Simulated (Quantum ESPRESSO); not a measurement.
# Workfunction calculation, with input and output: Cu4Au3 (part 1 of 2)

Cu4Au3 (slab, 7 atoms in the cell), computed with Kohn-Sham DFT of a periodic cell, PBE, unnamed-code NC SR PBE, no spin polarisation (Quantum ESPRESSO 7.5).

The structure derives from an entry of the Crystallography Open Database.

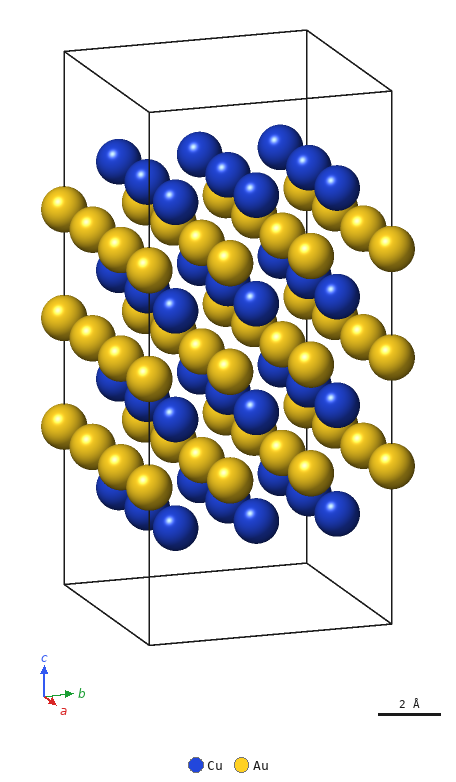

**Figure 1.** The structure as given in the input (spheres-only view of the 3 × 3 repeat of the cell, with the vacuum cut short, seen slightly off an axis). An atom can appear more than once, as a periodic image.

The input:
```
&CONTROL
  calculation = 'scf'
  prefix = 'pwscf'
  outdir = './tmp'
  pseudo_dir = './pseudo'
  tprnfor = .true.
  disk_io = 'low'
/
&SYSTEM
  ibrav = 0
  celldm(1) = 8
  nat = 7
  ntyp = 2
  ecutwfc = 92
  nbnd = 84
  occupations = 'smearing'
  smearing = 'fd'
  degauss = 0.00367493
/
&ELECTRONS
  conv_thr = 7d-09
  electron_maxstep = 150
  mixing_beta = 0.3
  mixing_mode = 'local-TF'
/
ATOMIC_SPECIES
Cu    63.5460 Cu.upf
Au   196.9666 Au.upf
CELL_PARAMETERS alat
  0.6614041436190   0.0000000000000   0.0000000000000
  0.0000000000000   0.6614041436190   0.0000000000000
  0.0000000000000   0.0000000000000   6.1439720626895
ATOMIC_POSITIONS crystal
Cu     0.5000000000    0.5000000000    0.2883506344
Au     0.0000000000    0.0000000000    0.3589004229
Cu     0.5000000000    0.5000000000    0.4294502115
Au     0.0000000000    0.0000000000    0.5000000000
Cu     0.5000000000    0.5000000000    0.5705497885
Au     0.0000000000    0.0000000000    0.6410995771
Cu     0.5000000000    0.5000000000    0.7116493656
K_POINTS automatic
7 7 1 0 0 0
```

File pp_density.in:
```
&INPUTPP
  prefix = 'pwscf'
  outdir = './tmp'
  filplot = 'density.dat'
  plot_num = 0
/
&PLOT
  nfile = 1
  filepp(1) = 'density.dat'
  iflag = 3
  output_format = 6
  fileout = 'density.cube'
/
```

File pp_potential.in:
```
&INPUTPP
  prefix = 'pwscf'
  outdir = './tmp'
  filplot = 'potential.dat'
  plot_num = 11
/
&PLOT
  nfile = 1
  filepp(1) = 'potential.dat'
  iflag = 3
  output_format = 6
  fileout = 'potential.cube'
/
```

File pp_elf.in:
```
&INPUTPP
  prefix = 'pwscf'
  outdir = './tmp'
  filplot = 'elf.dat'
  plot_num = 8
/
&PLOT
  nfile = 1
  filepp(1) = 'elf.dat'
  iflag = 3
  output_format = 6
  fileout = 'elf.cube'
/
```

Hardware: 2 threads of Arm Neoverse V1, 24 GiB of memory available, shared host.

Launched with:
```bash
OMP_NUM_THREADS=1 mpirun -n 2 pw.x -nk 2 -in pw.in > pw.out
OMP_NUM_THREADS=1 mpirun -n 1 pp.x -in pp_density.in > pp_density.out
OMP_NUM_THREADS=1 mpirun -n 1 pp.x -in pp_potential.in > pp_potential.out
OMP_NUM_THREADS=1 mpirun -n 1 pp.x -in pp_elf.in > pp_elf.out
```

Output:
```
This program is part of the open-source Quantum ESPRESSO suite
     for quantum simulation of materials; please cite
         "P. Giannozzi et al., J. Phys.:Condens. Matter 21 395502 (2009);
         "P. Giannozzi et al., J. Phys.:Condens. Matter 29 465901 (2017);
         "P. Giannozzi et al., J. Chem. Phys. 152 154105 (2020);
          URL
     in publications or presentations arising from this work. More details at

     Message from routine setup:
     using ibrav=0 with symmetry is DISCOURAGED, use correct ibrav instead

     K-points division:     npool     =       2
     Subspace diagonalization in iterative solution of the eigenvalue problem:
     a serial algorithm will be used

     G-vector sticks info
     --------------------
     sticks:   dense  smooth     PW     G-vecs:    dense   smooth      PW
     Sum         821     821    241               163913   163913   25585

     Using Slab Decomposition

     bravais-lattice index     =            0
     lattice parameter (alat)  =       8.0000  a.u.
     unit-cell volume          =    1376.1096 (a.u.)^3
     number of atoms/cell      =            7
     number of atomic types    =            2
     number of electrons       =       133.00
     number of Kohn-Sham states=           84
     kinetic-energy cutoff     =      92.0000  Ry
     charge density cutoff     =     368.0000  Ry
     scf convergence threshold =      7.0E-09
     mixing beta               =       0.3000
     number of iterations used =            8  local-TF  mixing
     Exchange-correlation= PBE
                           (   1   4   3   4   0   0   0)

     celldm(1)=   8.000000  celldm(2)=   0.000000  celldm(3)=   0.000000
     celldm(4)=   0.000000  celldm(5)=   0.000000  celldm(6)=   0.000000

     crystal axes: (cart. coord. in units of alat)
               a(1) = (   0.661404   0.000000   0.000000 )
               a(2) = (   0.000000   0.661404   0.000000 )
               a(3) = (   0.000000   0.000000   6.143972 )

     reciprocal axes: (cart. coord. in units 2 pi/alat)
               b(1) = (  1.511935  0.000000  0.000000 )
               b(2) = (  0.000000  1.511935  0.000000 )
               b(3) = (  0.000000  0.000000  0.162761 )

     PseudoPot. # 1 for Cu read from file:
     Cu.upf
     Pseudo is Norm-conserving + core correction, Zval = 19.0
    unnamed make-channels, of a published file: Generated using ONCVPSP code by D. R.
     Using radial grid of 1492 points,  7 beta functions with:
                l(1) =   0
                l(2) =   0
                l(3) =   1
                l(4) =   1
                l(5) =   2
                l(6) =   2
                l(7) =   3

     PseudoPot. # 2 for Au read from file:
     Au.upf
     Pseudo is Norm-conserving + core correction, Zval = 19.0
    unnamed make-channels, of a published file: Generated using ONCVPSP code by D. R.
     Using radial grid of 1356 points,  7 beta functions with:
                l(1) =   0
                l(2) =   0
                l(3) =   1
                l(4) =   1
                l(5) =   2
                l(6) =   2
                l(7) =   3

     atomic species   valence    mass     pseudopotential
     Cu               19.00    63.54600     Cu( 1.00)
     Au               19.00   196.96660     Au( 1.00)

     16 Sym. Ops., with inversion, found

   Cartesian axes

     site n.     atom                  positions (alat units)
         1        Cu     tau(   1) = (   0.3307021   0.3307021   1.7716182  )
         2        Au     tau(   2) = (   0.0000000   0.0000000   2.2050742  )
         3        Cu     tau(   3) = (   0.3307021   0.3307021   2.6385301  )
         4        Au     tau(   4) = (   0.0000000   0.0000000   3.0719860  )
         5        Cu     tau(   5) = (   0.3307021   0.3307021   3.5054420  )
         6        Au     tau(   6) = (   0.0000000   0.0000000   3.9388979  )
         7        Cu     tau(   7) = (   0.3307021   0.3307021   4.3723538  )

     number of k points=    10  Fermi-Dirac smearing, width (Ry)=  0.0037
                       cart. coord. in units 2pi/alat
        k(    1) = (   0.0000000   0.0000000   0.0000000), wk =   0.0408163
        k(    2) = (   0.0000000   0.2159907   0.0000000), wk =   0.1632653
        k(    3) = (   0.0000000   0.4319814   0.0000000), wk =   0.1632653
        k(    4) = (   0.0000000   0.6479721   0.0000000), wk =   0.1632653
        k(    5) = (   0.2159907   0.2159907   0.0000000), wk =   0.1632653
        k(    6) = (   0.2159907   0.4319814   0.0000000), wk =   0.3265306
        k(    7) = (   0.2159907   0.6479721   0.0000000), wk =   0.3265306
        k(    8) = (   0.4319814   0.4319814   0.0000000), wk =   0.1632653
        k(    9) = (   0.4319814   0.6479721   0.0000000), wk =   0.3265306
        k(   10) = (   0.6479721   0.6479721   0.0000000), wk =   0.1632653

     Dense  grid:   163913 G-vectors     FFT dimensions: (  36,  36, 320)

     Initial potential from superposition of free atoms

     starting charge     132.9984, renormalised to     133.0000

     negative rho (up, down):  1.610E-05 0.000E+00
     Starting wfcs are   70 randomized atomic wfcs +   14 random wfcs

     Self-consistent Calculation

     iteration #  1     ecut=    92.00 Ry     beta= 0.30
     Davidson diagonalization with overlap
     ethr =  1.00E-02,  avg # of iterations =  6.7

     Threshold (ethr) on eigenvalues was too large:
     Diagonalizing with lowered threshold

     Davidson diagonalization with overlap
     ethr =  6.46E-04,  avg # of iterations =  1.3

     negative rho (up, down):  4.184E-04 0.000E+00

     total energy              =   -2406.11520328 Ry
     estimated scf accuracy    <       0.86930987 Ry

     iteration #  2     ecut=    92.00 Ry     beta= 0.30
     Davidson diagonalization with overlap
     ethr =  6.54E-04,  avg # of iterations =  1.1

     negative rho (up, down):  3.674E-04 0.000E+00

     total energy              =   -2406.04734329 Ry
     estimated scf accuracy    <       0.27144524 Ry

     iteration #  3     ecut=    92.00 Ry     beta= 0.30
     Davidson diagonalization with overlap
     ethr =  2.04E-04,  avg # of iterations =  2.3

     negative rho (up, down):  4.134E-05 0.000E+00

     total energy              =   -2406.07166698 Ry
     estimated scf accuracy    <       0.02594900 Ry

     iteration #  4     ecut=    92.00 Ry     beta= 0.30
     Davidson diagonalization with overlap
     ethr =  1.95E-05,  avg # of iterations =  3.1

     total energy              =   -2406.07336740 Ry
     estimated scf accuracy    <       0.00382601 Ry

     iteration #  5     ecut=    92.00 Ry     beta= 0.30
     Davidson diagonalization with overlap
     ethr =  2.88E-06,  avg # of iterations =  7.3

     total energy              =   -2406.07349503 Ry
     estimated scf accuracy    <       0.00073067 Ry

     iteration #  6     ecut=    92.00 Ry     beta= 0.30
     Davidson diagonalization with overlap
     ethr =  5.49E-07,  avg # of iterations =  3.4

     total energy              =   -2406.07352966 Ry
     estimated scf accuracy    <       0.00008894 Ry

     iteration #  7     ecut=    92.00 Ry     beta= 0.30
     Davidson diagonalization with overlap
     ethr =  6.69E-08,  avg # of iterations =  2.1

     total energy              =   -2406.07353770 Ry
     estimated scf accuracy    <       0.00006654 Ry

     iteration #  8     ecut=    92.00 Ry     beta= 0.30
     Davidson diagonalization with overlap
     ethr =  5.00E-08,  avg # of iterations =  2.7

     total energy              =   -2406.07353308 Ry
     estimated scf accuracy    <       0.00002671 Ry

     iteration #  9     ecut=    92.00 Ry     beta= 0.30
     Davidson diagonalization with overlap
     ethr =  2.01E-08,  avg # of iterations =  2.0

     total energy              =   -2406.07354069 Ry
     estimated scf accuracy    <       0.00000654 Ry

     iteration # 10     ecut=    92.00 Ry     beta= 0.30
     Davidson diagonalization with overlap
     ethr =  4.92E-09,  avg # of iterations =  2.0

     total energy              =   -2406.07354302 Ry
     estimated scf accuracy    <       0.00000164 Ry

     iteration # 11     ecut=    92.00 Ry     beta= 0.30
     Davidson diagonalization with overlap
     ethr =  1.23E-09,  avg # of iterations =  2.2

     total energy              =   -2406.07354479 Ry
     estimated scf accuracy    <       0.00000256 Ry

     iteration # 12     ecut=    92.00 Ry     beta= 0.30
     Davidson diagonalization with overlap
     ethr =  1.23E-09,  avg # of iterations =  2.9

     total energy              =   -2406.07354579 Ry
     estimated scf accuracy    <       0.00000022 Ry

     iteration # 13     ecut=    92.00 Ry     beta= 0.30
     Davidson diagonalization with overlap
     ethr =  1.62E-10,  avg # of iterations =  3.2

     total energy              =   -2406.07354593 Ry
     estimated scf accuracy    <       0.00000003 Ry

     iteration # 14     ecut=    92.00 Ry     beta= 0.30
     Davidson diagonalization with overlap
     ethr =  2.25E-11,  avg # of iterations =  2.0

     End of self-consistent calculation

          k = 0.0000 0.0000 0.0000 ( 20443 PWs)   bands (ev):

  -105.3003-105.3003-104.7813-104.7813 -98.9228 -98.8100 -98.8100 -62.6866
   -62.6865 -62.6727 -62.6727 -62.6727 -62.6727 -62.1695 -62.1695 -62.1695
   -62.1695 -62.1389 -62.1389 -50.2832 -50.2176 -50.2176 -50.1850 -50.1850
   -50.0967 -50.0967 -50.0967 -50.0967  -2.6565  -1.9993  -1.3221   0.3532
     0.5286   0.5500   0.5816   0.8086   1.4418   1.5892   2.9583   2.9583
     3.1543   3.1543   3.2549   3.2549   3.8469   4.0314   4.0351   4.2078
     4.2104   4.2732   4.3955   4.4036   4.6675   4.8222   4.8222   4.8409
     5.0364   5.1020   5.1669   5.1740   5.1740   5.2401   5.5353   5.5353
     5.5973   5.5995   5.6184   5.6184   6.2486   7.8525   8.7791  11.2164
    11.6521  12.6165  14.1367  15.3682  17.2590  17.4604  17.4604  17.5326
    18.5372  18.5372  20.0276  20.0276

          k = 0.0000 0.2160 0.0000 ( 20452 PWs)   bands (ev):

  -105.3001-105.3001-104.7811-104.7811 -98.9216 -98.8087 -98.8087 -62.6863
   -62.6862 -62.6763 -62.6762 -62.6724 -62.6724 -62.1730 -62.1730 -62.1692
   -62.1692 -62.1386 -62.1386 -50.2804 -50.2490 -50.2152 -50.1822 -50.1822
   -50.1281 -50.1281 -50.0943 -50.0943  -2.1899  -1.5449  -0.8783   0.5576
     0.7297   0.8416   0.8657   1.0210   1.5306   1.5686   2.6336   2.7970
     3.0278   3.1657   3.2222   3.2301   3.7723   3.8625   3.9117   4.0134
     4.0874   4.1647   4.4874   4.5037   4.6384   4.7695   4.8219   4.9561
     4.9771   5.0193   5.1017   5.1435   5.2072   5.3143   5.3232   5.5189
     5.5251   5.6183   5.6290   5.7001   7.0587   8.6167   9.7507  11.6090
    12.0844  12.9798  14.5143  14.5352  15.5977  15.8198  16.7812  17.6934
    17.8918  18.0905  18.2340  19.2410

          k = 0.0000 0.4320 0.0000 ( 20482 PWs)   bands (ev):

  -105.2996-105.2996-104.7806-104.7806 -98.9189 -98.8060 -98.8060 -62.6857
   -62.6854 -62.6843 -62.6842 -62.6718 -62.6718 -62.1809 -62.1809 -62.1686
   -62.1686 -62.1380 -62.1380 -50.3191 -50.2740 -50.2096 -50.1982 -50.1982
   -50.1759 -50.1759 -50.0888 -50.0888  -1.0200  -0.5301  -0.1045   0.6355
     0.8631   1.3199   1.3550   1.7876   2.0534   2.1152   2.2339   2.6176
     2.9877   3.0212   3.2397   3.2606   3.3965   3.4097   3.9635   4.0988
     4.1862   4.2245   4.2602   4.6407   4.6439   4.8381   4.8840   4.8862
     4.9538   5.0023   5.1448   5.1718   5.2345   5.2615   5.4768   5.4898
     5.5650   5.6109   5.6115   6.6919   8.4020  10.1000  10.8380  11.3759
    11.8844  12.6767  12.8996  13.3664  14.1183  14.3414  15.5389  15.7671
    16.5607  17.2485  18.6249  18.9043

          k = 0.0000 0.6480 0.0000 ( 20448 PWs)   bands (ev):
```

The Quantum ESPRESSO run behind this took 5.1 min of wall time on 2 MPI ranks of Arm Neoverse V1. The machine was shared, so the time is rough.
